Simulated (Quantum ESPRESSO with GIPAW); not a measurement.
# ¹H NMR spectrum of AlO(OH), calculated

AlO(OH) in the triclinic space group P1. GIPAW with PBEsol, as programmed for Quantum ESPRESSO, gave the shielding tensors, after the atoms had been relaxed in the given cell. A straight line, fitted to 11 measured shifts of other solids with a scatter of 0.6 ppm, turns shielding into shift; the zero is tetramethylsilane. The spectrum is drawn from the tensors for spinning at 40 kHz in 14.1 T, with lines 0.50 ppm wide; couplings between nuclei are left out.

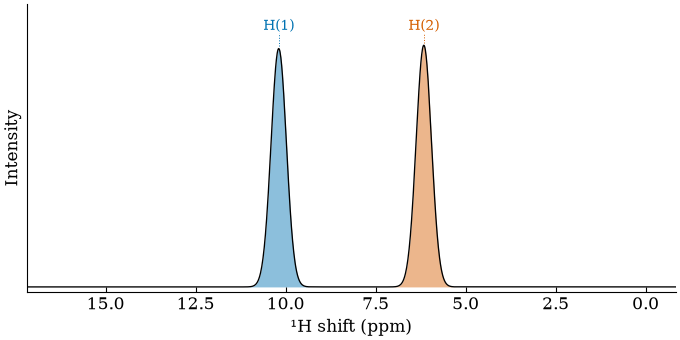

```
site                                            neighbours  atoms in the computed cell  shift (ppm)
H(1)  one O at 1.04 Å, with a hydrogen bond to O at 1.53 Å                           1        10.19
H(2)                                       one O at 1.00 Å                           1         6.16
```

Each line's area counts the atoms of its site, here 1 : 1 from left to right. H(2) is the most shielded site and therefore stands farthest to the right. NMR of AlO(OH) has been measured on another structure (Cmc2₁).

Wall times in the study that this comes from, which may hold more runs than are used here (PBEsol, AlHO2, 8 atoms, k-mesh 5×4×2, cutoff 55 Ry), all on 4 MPI ranks of Arm Neoverse V2, shared host:

| program | run | wall time |
| --- | --- | --- |
| Quantum ESPRESSO's pw.x | SCF | 36 s |
| Quantum ESPRESSO's gipaw.x | NMR shieldings | 3 min |

Each time is that of one step. Some steps read the files of earlier runs, which need not all be listed here.

[This study's Quantum ESPRESSO runs used a patched development version (8.0dev).]
